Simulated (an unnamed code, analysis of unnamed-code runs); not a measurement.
## AlN (P6_3mc):Zn_Al (−1), core-level shifts

Aim: core-level binding energies of the atoms next to Zn_Al in AlN (P6_3mc), against far atoms. Model: a cell of 72 host atoms with 1 Al taken out and 1 Zn put in, relaxed beforehand.

Calculated with the unnamed code; plane-wave PAW DFT, PBE; single point of a charged defect supercell with a full core hole on one atom; PAW set soft_1.

### Step 1. Starting point

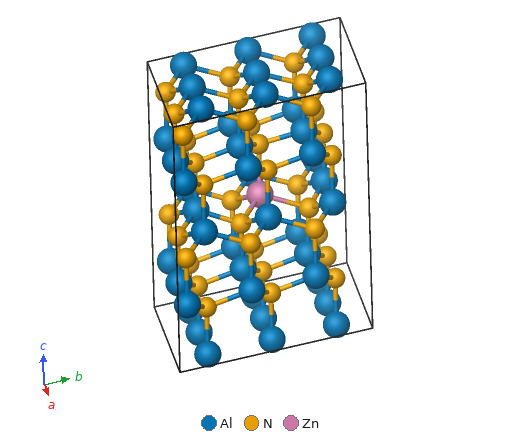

Start, viewed slightly off an axis; aluminium blue, nitrogen orange, zinc pink. Some periodic images of atoms are drawn too.

The cell holds 72 atoms: 35 Al, 36 N and 1 Zn. Its edges and angles: a = 9.389 Å, b = 9.389 Å, c = 10.035 Å, α = 90.0°, β = 90.0°, γ = 120.0°. It derives from AlN (space group P6_3mc). Nearest the centre at fractional (0.444, 0.556, 0.500): Zn34 at 0.03 Å, N35 at 2.02 Å, N43 at 2.02 Å, N11 at 2.02 Å, N40 at 2.08 Å, Al33 at 3.09 Å, Al41 at 3.09 Å, Al9 at 3.09 Å. The cell carries charge −1.

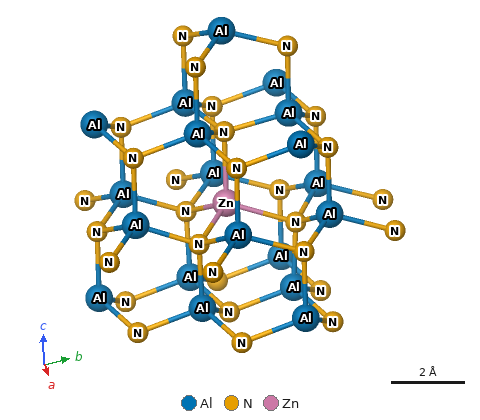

The atoms within 5 Å of the centre.

As a file:

```xyz
72
Lattice="9.3893 0.0000 0.0000 -4.6946 8.1313 0.0000 0.0000 0.0000 10.0348" Properties=species:S:1:pos:R:3 pbc="T T T"
Al    1.5595    0.9052    2.5061
Al   -0.0100    1.8185    5.0053
N     1.5595    0.9022    4.4252
N    -0.0040    1.7969    1.9046
Al    1.5595    0.9074    7.5138
Al   -0.0077    1.8038   10.0316
N     1.5595    0.9023    9.4346
N    -0.0061    1.8072    6.9342
Al   -0.0067    3.6136    2.5073
Al   -1.5629    4.5082    5.0053
N    -0.1005    3.5594    4.3771
N    -1.5786    4.5242    1.9046
Al   -0.0026    3.6159    7.5345
Al   -1.5745    4.5175   10.0316
N    -0.0210    3.6053    9.4592
N    -1.5707    4.5173    6.9342
Al   -1.5691    6.3241    2.5061
Al   -3.1351    7.2283    5.0093
N    -1.5717    6.3256    4.4252
N    -3.1351    7.2282    1.9124
Al   -1.5672    6.3230    7.5138
Al   -3.1351    7.2282   10.0279
N    -1.5716    6.3256    9.4346
N    -3.1351    7.2282    6.9308
Al    4.6850    0.9014    2.5142
Al    3.1291    1.8185    5.0053
N     4.6846    0.9011    4.4288
N     3.1230    1.7969    1.9046
Al    4.6885    0.9034    7.5134
Al    3.1267    1.8038   10.0316
N     4.6916    0.9052    9.4353
N     3.1251    1.8072    6.9342
Al    3.1257    3.6136    2.5073
Zn    1.5596    4.5178    5.0419
N     3.2196    3.5594    4.3771
N     1.5595    4.5178    1.8973
Al    3.1216    3.6159    7.5345
Al    1.5595    4.5178   10.0093
N     3.1401    3.6053    9.4593
N     1.5595    4.5178    7.0981
Al    1.5595    6.3263    2.5073
Al    0.0066    7.2267    5.0053
N     1.5595    6.4346    4.3771
N    -0.0151    7.2322    1.9046
Al    1.5595    6.3215    7.5344
Al   -0.0073    7.2321   10.0316
N     1.5595    6.3429    9.4592
N    -0.0052    7.2289    6.9342
Al    7.8233    0.9014    2.5142
Al    6.2542    1.8073    5.0024
N     7.8237    0.9011    4.4288
N     6.2541    1.8073    1.9187
Al    7.8198    0.9034    7.5134
Al    6.2542    1.8073   10.0312
N     7.8167    0.9052    9.4353
N     6.2541    1.8074    6.9282
Al    6.2542    3.6192    2.5142
Al    4.6820    4.5082    5.0053
N     6.2542    3.6197    4.4288
N     4.6976    4.5242    1.9046
Al    6.2542    3.6152    7.5134
Al    4.6936    4.5175   10.0316
N     6.2542    3.6116    9.4353
N     4.6898    4.5173    6.9342
Al    4.6882    6.3241    2.5061
Al    3.1124    7.2267    5.0053
N     4.6908    6.3256    4.4252
N     3.1341    7.2322    1.9047
Al    4.6862    6.3230    7.5138
Al    3.1263    7.2321   10.0316
N     4.6906    6.3256    9.4346
N     3.1242    7.2289    6.9342
```

The cell's shortest repeat is 9.4 Å.

### Step 2. A core hole on one atom

The cell is charged (−1), so each hole is a run of its own, at one more unit of charge.

File core.qm1.N_a/input.yaml:

```yaml
crystal:
  lattice:
    - [9.38927087, 9.0e-08, 0.0]
    - [-4.69463551, 8.13134706, 0.0]
    - [0.0, 0.0, 10.03480661]
  atoms:
    - { symbol: Al, position: [0.2217551728, 0.11131750363, 0.24974279772] }
    - { symbol: Al, position: [0.11075421917, 0.2236446061, 0.49879472727] }
    - { symbol: "N", position: [0.22156996192, 0.11094792759, 0.44098340821] }
    - { symbol: "N", position: [0.11007006066, 0.22098816267, 0.18980142302] }
    - { symbol: Al, position: [0.22189154978, 0.11159280405, 0.74877402073] }
    - { symbol: Al, position: [0.11009266425, 0.22182901168, 0.99968329818] }
    - { symbol: "N", position: [0.22157555471, 0.11096178096, 0.94018721871] }
    - { symbol: "N", position: [0.11047740944, 0.22224792177, 0.69101385641] }
    - { symbol: Al, position: [0.22149140617, 0.44439960044, 0.24985736578] }
    - { symbol: Al, position: [0.11075355375, 0.55441788308, 0.49879501474] }
    - { symbol: "N", position: [0.20816311234, 0.43773671286, 0.43619506602] }
    - { symbol: "N", position: [0.11007224468, 0.55639048203, 0.18980323415] }
    - { symbol: Al, position: [0.22207380731, 0.4446910206, 0.75083187183] }
    - { symbol: Al, position: [0.11009458001, 0.55557182922, 0.99968491398] }
    - { symbol: "N", position: [0.21945655967, 0.44338158458, 0.94264288065] }
    - { symbol: "N", position: [0.11047775814, 0.55553702823, 0.69101442692] }
    - { symbol: Al, position: [0.2217531673, 0.77774579108, 0.24974232907] }
    - { symbol: Al, position: [0.11056261325, 0.88893679354, 0.49919052613] }
    - { symbol: "N", position: [0.2215672091, 0.77792900859, 0.44098272436] }
    - { symbol: "N", position: [0.11056246082, 0.88893605725, 0.19058019063] }
    - { symbol: Al, position: [0.22189046933, 0.77760453571, 0.74877532855] }
    - { symbol: Al, position: [0.11056118014, 0.8889352254, 0.99930726329] }
    - { symbol: "N", position: [0.22157421922, 0.77792253287, 0.94018803694] }
    - { symbol: "N", position: [0.11056204115, 0.88893342144, 0.69068087974] }
    - { symbol: Al, position: [0.55440243215, 0.11085516695, 0.25054313501] }
    - { symbol: Al, position: [0.44508091786, 0.22364148265, 0.49879735309] }
    - { symbol: "N", position: [0.55433834396, 0.11082245609, 0.44134719213] }
    - { symbol: "N", position: [0.44311004383, 0.2209882677, 0.1898023123] }
    - { symbol: Al, position: [0.55489805125, 0.11110279517, 0.74873757237] }
    - { symbol: Al, position: [0.44392690835, 0.22182933939, 0.99968265731] }
    - { symbol: "N", position: [0.55533806577, 0.11132425085, 0.94025522744] }
    - { symbol: "N", position: [0.44396191314, 0.2222469777, 0.69101575362] }
    - { symbol: Al, position: [0.55510021886, 0.44439793962, 0.24985642078] }
    - { symbol: Zn, position: [0.44390220353, 0.55560176566, 0.50244535554] }
    - { symbol: "N", position: [0.56176691231, 0.43773189487, 0.43619368872] }
    - { symbol: "N", position: [0.44389687874, 0.55560369931, 0.1890709663] }
    - { symbol: Al, position: [0.55480791221, 0.44468975846, 0.75083290309] }
    - { symbol: Al, position: [0.44390117424, 0.55560512094, 0.99745502129] }
    - { symbol: "N", position: [0.55612005208, 0.4433793742, 0.94264487492] }
    - { symbol: "N", position: [0.44389581094, 0.55560099012, 0.70734447645] }
    - { symbol: Al, position: [0.55509912961, 0.77800940608, 0.24985702145] }
    - { symbol: Al, position: [0.44507950991, 0.88874320436, 0.49879638052] }
    - { symbol: "N", position: [0.56176438653, 0.79133813932, 0.43619340692] }
    - { symbol: "N", position: [0.44310680588, 0.88942683666, 0.18980240518] }
    - { symbol: Al, position: [0.55480641889, 0.77742479383, 0.75083142394] }
    - { symbol: Al, position: [0.44392504536, 0.88940614566, 0.9996842244] }
    - { symbol: "N", position: [0.55611940864, 0.78004926774, 0.94264256336] }
    - { symbol: "N", position: [0.44395948439, 0.88902041909, 0.69101378203] }
    - { symbol: Al, position: [0.88864282037, 0.11085595551, 0.25054384249] }
    - { symbol: Al, position: [0.77722912402, 0.22226671554, 0.49850644548] }
    - { symbol: "N", position: [0.88867548983, 0.110821807, 0.44134677804] }
    - { symbol: "N", position: [0.77722884363, 0.22226888235, 0.19120023706] }
    - { symbol: Al, position: [0.88839527456, 0.111101357, 0.74873636254] }
    - { symbol: Al, position: [0.77723018899, 0.22226764641, 0.99964497833] }
    - { symbol: N_a, position: [0.88817703191, 0.11132261889, 0.9402528366] }
    - { symbol: "N", position: [0.77722957815, 0.22226943708, 0.69041738866] }
    - { symbol: Al, position: [0.8886431849, 0.44509435506, 0.25054298928] }
    - { symbol: Al, position: [0.77585846342, 0.55441767188, 0.49879623117] }
    - { symbol: "N", position: [0.8886759474, 0.44515884175, 0.44134627327] }
    - { symbol: "N", position: [0.77851047083, 0.55638892812, 0.18980412588] }
    - { symbol: Al, position: [0.8883972304, 0.44460005799, 0.74873860152] }
    - { symbol: Al, position: [0.7776700177, 0.55557041539, 0.99968483093] }
    - { symbol: "N", position: [0.88817626045, 0.44415979448, 0.94025739349] }
    - { symbol: "N", position: [0.77725240264, 0.55553583363, 0.69101708534] }
    - { symbol: Al, position: [0.88818225907, 0.77774489438, 0.24974449633] }
    - { symbol: Al, position: [0.77585438464, 0.88874389749, 0.49879602826] }
    - { symbol: "N", position: [0.88855122967, 0.77792932394, 0.44098391968] }
    - { symbol: "N", position: [0.77850836028, 0.8894259841, 0.1898048441] }
    - { symbol: Al, position: [0.88790303791, 0.77760532275, 0.74877413174] }
    - { symbol: Al, position: [0.77767080252, 0.88940695891, 0.99968507335] }
    - { symbol: "N", position: [0.88853561029, 0.77792159069, 0.94018822378] }
    - { symbol: "N", position: [0.77724863478, 0.88901940051, 0.69101334323] }
basis:
  ecutwfc: 420
  xc_grid: 2
hamiltonian:
  xc: pbe
  pseudopotentials: { kind: paw, core_hole: { N_a: "1s" }, paw: { folder: soft_1 } }
kpoints:
  mp_grid: { grid: [1, 1, 1] }
magnetization:
  spin_polarized: true
  initial_magnetization: 0
  spin_locking: { lock_magnetization: hard }
scf:
  occupations: { method: fermi_dirac, width: 0.01 }
  max_iter: 80
output: {}
```

Command:

```console
dft run input.yaml --threads 4 --pin off --max-ram 7536MiB --backend cpu --events-out ev --progress --plain --runs-dir out
```

Numbers of over 12 decimals in the logs are rounded to 6 here.

What it wrote:

```text
[... repeated set-up lines and file paths are left out, and long positions are rounded to six places ...]
Warning: the atoms were moved onto the symmetric positions of the space group found under crystal.symmetry.tolerance 1.0e-5 (fractional; [...]
Engine: dft, aarch64-unknown-linux-gnu
Pseudopotentials: kind: paw
Pseudopotential: Al, paw, valence charge 3, recommended cutoff 420 eV (normal), soft_1/Al.paw
Pseudopotential: N, paw, valence charge 5, recommended cutoff 420 eV (normal), soft_1/N.paw
Pseudopotential: Zn, paw, valence charge 12, recommended cutoff 420 eV (normal), soft_1/Zn.paw
Pseudopotential: N_a, paw, valence charge 6, recommended cutoff 420 eV (normal), soft_1/N.paw, 1s core hole on 1 atom (core spin parallel to the valence's): core energy change +497.568866 eV an atom, in the total energy; [...]
Several datasets of one element share the cell: N, N_a
Functional definition: PBE
  parameter kappa = 0.804
  parameter beta = 0.066725
  exchange = pbe_x(kappa = kappa, mu = beta*pi^2/3)
  correlation = pbe_c(beta = beta)
Crystal: 72 atoms, lattice volume = 766.132 Å³
Basis set: ecut = 420 eV, 14913 PW (Γ), exchange–correlation on 128×128×144 points (8 copies of the dense FFT grid, shifted against one another)
Bands: 221, of which v1, the nominal top of the filled ones, is band 149 counted from 1 (148 counted from 0)
Symmetry: 2 space group operations
Space group: Cm (ITA 8), of the structure as read, at distance tolerance 9.2e-5 Å
k-points: 1
Non-local potential: Al, projectors of the file, l = 0: 2, l = 1: 2, l = 2: 1
Non-local potential: N, projectors of the file, l = 0: 2, l = 1: 2, l = 2: 1
Non-local potential: Zn, projectors of the file, l = 0: 2, l = 1: 2, l = 2: 3, l = 3: 1
Non-local potential: N_a, projectors of the file, l = 0: 2, l = 1: 2, l = 2: 1
PAW form: soft (Blöchl's): semilocal exchange-correlation on the pseudo side does not see the compensation charge
PAW one-centre angular grid: Al, 110 points (default); XC on 64 Gauss nodes
PAW one-centre angular grid: N, 110 points (default); XC on 64 Gauss nodes
PAW one-centre angular grid: Zn, 590 points (default); XC on 64 Gauss nodes
PAW one-centre angular grid: N_a, 110 points (default); XC on its mesh's 2281 points in the sphere
Initial density: superposition of atomic densities (chi_scale 0.1, normalization cell, long waves kept (reshape's long-wave potential 0.33 eV rms))
Initial wavefunctions: pseudopotential atomic-orbital guess
Functional: x = pbe(κ = 0.804, μ = 0.219515), c = pbe(β = 0.066725)
SCF iter   1: F=—  HF=-35706.319425 eV  |F-HF|=—  |Δ(HF+E_count)|=         —  Δρ=6.89e-2 (↑6.89e-2 ↓6.89e-2)  dr2=1.81e2  dr2_m=5.19e-8  M=0.000 μB ∫|m|=0.000 μB  β_m=0.30  ethr=3.10e-3  ⟨swp⟩=6.0  Hψ=1944  notcnv=0  defer=24
preconditioner: auto → Resta (q_TF=auto, 2.331 Å⁻¹)  ε∞=3.7  [insulator: Δε(μ)=5.120 eV  Ē_g=14.137 eV  σ=0.010 eV  W_gap=1.00  n_scr=162 (ndim 8)  ℏωp=23.2 eV  f_vac=0.000  D(μ)=0.00/eV (n_scr^D=0)  ε∞_Penn≈3.7]
spin=Collinear: Resta preconditioning applied to the charge; magnetization (m = ρ↑ − ρ↓) channel mixes plain (no charge-response kernel on spin).
SCF iter   2: F=—  HF=-35664.961438 eV  |F-HF|=—  |Δ(HF+E_count)|=    4.14e1  Δρ=3.32e-2 (↑3.32e-2 ↓3.31e-2)  dr2=4.42e1  dr2_m=4.95e-2  M=0.000 μB ∫|m|=0.248 μB  β_m=0.43  ethr=3.10e-3  ⟨swp⟩=3.0  Hψ=819  notcnv=0  defer=135
SCF iter   3: F=—  HF=-35653.187531 eV  |F-HF|=—  |Δ(HF+E_count)|=    1.18e1  Δρ=1.41e-2 (↑1.41e-2 ↓1.41e-2)  dr2=3.77e0  dr2_m=8.54e-3  M=0.000 μB ∫|m|=0.304 μB  β_m=0.68  ethr=3.10e-3  ⟨swp⟩=3.0  Hψ=809  notcnv=0  defer=136
SCF iter   4: F=—  HF=-35652.778522 eV  |F-HF|=—  |Δ(HF+E_count)|=   4.09e-1  Δρ=2.59e-3 (↑2.59e-3 ↓2.57e-3)  dr2=1.33e-1  dr2_m=4.17e-3  M=0.000 μB ∫|m|=0.319 μB  β_m=0.69  ethr=1.27e-3  ⟨swp⟩=2.0  Hψ=518  notcnv=0  defer=136
SCF iter   5: F=—  HF=-35652.800942 eV  |F-HF|=—  |Δ(HF+E_count)|=   2.24e-2  Δρ=1.09e-3 (↑1.09e-3 ↓1.07e-3)  dr2=1.94e-2  dr2_m=1.26e-3  M=0.000 μB ∫|m|=0.333 μB  β_m=0.64  ethr=4.47e-5  ⟨swp⟩=3.0  Hψ=744  notcnv=0  defer=136
SCF iter   6: F=—  HF=-35652.800060 eV  |F-HF|=—  |Δ(HF+E_count)|=   8.82e-4  Δρ=5.56e-4 (↑5.56e-4 ↓5.32e-4)  dr2=4.36e-3  dr2_m=4.03e-4  M=0.000 μB ∫|m|=0.341 μB  β_m=0.70  ethr=6.51e-6  ⟨swp⟩=2.5  Hψ=548  notcnv=0  defer=136
SCF iter   7: F=—  HF=-35652.801369 eV  |F-HF|=—  |Δ(HF+E_count)|=   1.31e-3  Δρ=1.98e-4 (↑1.98e-4 ↓1.93e-4)  dr2=8.59e-4  dr2_m=5.14e-5  M=0.000 μB ∫|m|=0.347 μB  β_m=0.67  ethr=1.46e-6  ⟨swp⟩=2.0  Hψ=576  notcnv=0  defer=136
SCF iter   8: F=—  HF=-35652.801550 eV  |F-HF|=—  |Δ(HF+E_count)|=   1.81e-4  Δρ=6.55e-5 (↑6.52e-5 ↓6.55e-5)  dr2=8.59e-5  dr2_m=8.20e-6  M=0.000 μB ∫|m|=0.350 μB  β_m=0.78  ethr=2.88e-7  ⟨swp⟩=2.0  Hψ=589  notcnv=0  defer=136
SCF iter   9: F=—  HF=-35652.802362 eV  |F-HF|=—  |Δ(HF+E_count)|=   8.11e-4  Δρ=1.49e-5 (↑1.49e-5 ↓1.09e-5)  dr2=3.66e-6  dr2_m=3.85e-7  M=0.000 μB ∫|m|=0.351 μB  β_m=0.77  ethr=2.88e-8  ⟨swp⟩=2.0  Hψ=604  notcnv=0  defer=136
SCF iter  10: F=—  HF=-35652.802363 eV  |F-HF|=—  |Δ(HF+E_count)|=   1.83e-6  Δρ=6.87e-6 (↑6.09e-6 ↓6.87e-6)  dr2=8.28e-7  dr2_m=1.14e-8  M=0.000 μB ∫|m|=0.351 μB  β_m=0.76  ethr=1.23e-9  ⟨swp⟩=2.0  Hψ=603  notcnv=0  defer=136
SCF iter  11: F=—  HF=-35652.802364 eV  |F-HF|=—  |Δ(HF+E_count)|=   1.05e-7  Δρ=2.47e-6 (↑2.47e-6 ↓2.35e-6)  dr2=1.03e-7  dr2_m=1.61e-9  M=0.000 μB ∫|m|=0.351 μB  β_m=0.85  ethr=2.78e-10  ⟨swp⟩=2.0  Hψ=604  notcnv=0  defer=136
SCF iter  12: F=-35652.802364 eV  HF=-35652.802364 eV  |F-HF|=1.33e-8  |Δ(HF+E_count)|=   2.52e-8  Δρ=8.83e-7 (↑8.49e-7 ↓8.83e-7)  dr2=1.93e-8  dr2_m=2.67e-11  M=0.000 μB ∫|m|=0.351 μB  ethr=3.36e-11  ⟨swp⟩=2.5  Hψ=749  notcnv=0
SCF 1 converged in 12 iterations: F = -35652.802364 eV  dr2 = 1.93e-8
  greatest PAW one-centre occupation: 0.985 electrons in one spin orbital (limit 2), on the Zn atom at site 33 (counted from 0), in its partial waves of l = 2
SCF converged after 12 iterations
Stability checked in part: among states of this total moment the steps that led to this state did not find it unstable. No probe was made; neither looks for a lower state of another moment (fixed_total_moment; see scf.lower_state_search)
Magnetization: 0.0000 μB (149.0000 up, 149.0000 down)
Absolute magnetization: 0.3524 μB (∫|ρ↑−ρ↓|, with the PAW one-centre terms)
Spin contamination: 0.0103 ħ² per cell (⟨S²⟩ above its minimum at these occupations)
Per-site moments (μB) at R_I (Å): [(-4.707063468507853e-5, 0.782836), (-8.666074697259631e-5, 0.764336), (-0.000144472, 0.782674), [... 69 left out ...]
Free energy (F): -35652.802364 eV
Harris-Foulkes:  -35652.802364 eV  (|F-HF|=1.33e-8)
Internal energy: -35652.802364 eV  (E = F + TS)
E sigma→0 (E₀):  -35652.802364 eV
Fermi energy:    9.221985 (↑ 9.218540, ↓ 9.256972) eV
--- Per-component energies (eV) ---
  E_band       = 547.266897
  E_kinetic    = 5795.021121
  E_local      = -10277.039228  (includes V_loc(G=0)·N_el)
  E_nonlocal   = 2420.304859
  E_hartree    = 3890.179650
  E_xc         = -3609.783479
  E_vxc        = -3878.809854  (∫ρ·V_xc dr)
  E_paw        = -22905.034442  (= ΣΔE_a)
  E_vpaw       = -1292.588519  (= ΣTr[D̂ρ^β])
  E_aug_tail   = 0.031230  (compensation charges beyond the density's cutoff)
  E_ewald      = -11464.050939
  E_core_change = 497.568866  (= ΣΔE_core)
  E_smearing   = -0.000000  (= −TS)
  E_closure    = 0.000000  (closes the sum)
  Σ components = -35652.802364   (vs F -35652.802364, Δ=0.00e0)
```

The job ended after 8.5 s (4 threads of Arm Neoverse V2, shared host; peak memory 1.3 GiB).

### Step 3. The other atoms

The same input with the label on another atom. Differences of total energies between atoms of one element are shifts of the binding energy; the hole's own image term cancels, but its interaction with the images of the charged defect depends on where it sits, and is left in.

```csv
atom,shell,distance (Å),shift from the farthest atom (eV),time
Al33,2p,3.09,-0.28,8.4 s
Al54,2p,7.38,+0.00,8.7 s
N35,1s,2.02,-0.67,8.5 s
N40,1s,2.08,-0.54,8.7 s
N36,1s,3.12,-0.17,8.6 s
N55,1s,6.51,+0.00,8.5 s
```

### Step 4. What came out

| Property | Result |
| --- | --- |
| shift of N 1s on N35, 2.0 Å from the centre | -0.67 eV |
| shift of N 1s on N40, 2.1 Å from the centre | -0.54 eV |
| shift of Al 2p on Al33, 3.1 Å from the centre | -0.28 eV |
| shift of N 1s on N36, 3.1 Å from the centre | -0.17 eV |

The largest shift is -0.67 eV, on N35: a lower binding energy, as for an atom that has gained charge or whose hole is screened by the defect's electrons. Total-energy differences hold the final-state screening. The far atom is only some ångströms off, so it stands for the bulk roughly; holes see their images. Limits: sampling at the zone centre alone can move energies of charged and open-shell states by tenths of an eV or more in cells of this size; PBE makes the gap too small and tends to spread out bound carriers.

[Logs are printed without paths, hosts, clocks, repeated set-up lines and the standing remarks that a program may print on its own settings, such as how far it seeks lower states.]

[Hosts, paths, dates, database ids (printed as entryN), source tags and the programs' standing remarks are cut or masked in the printed files.]

[For some hosts the program warned that the k-mesh of the response run may be too coarse for force constants and the static dielectric constant; such warnings are not shown here.]
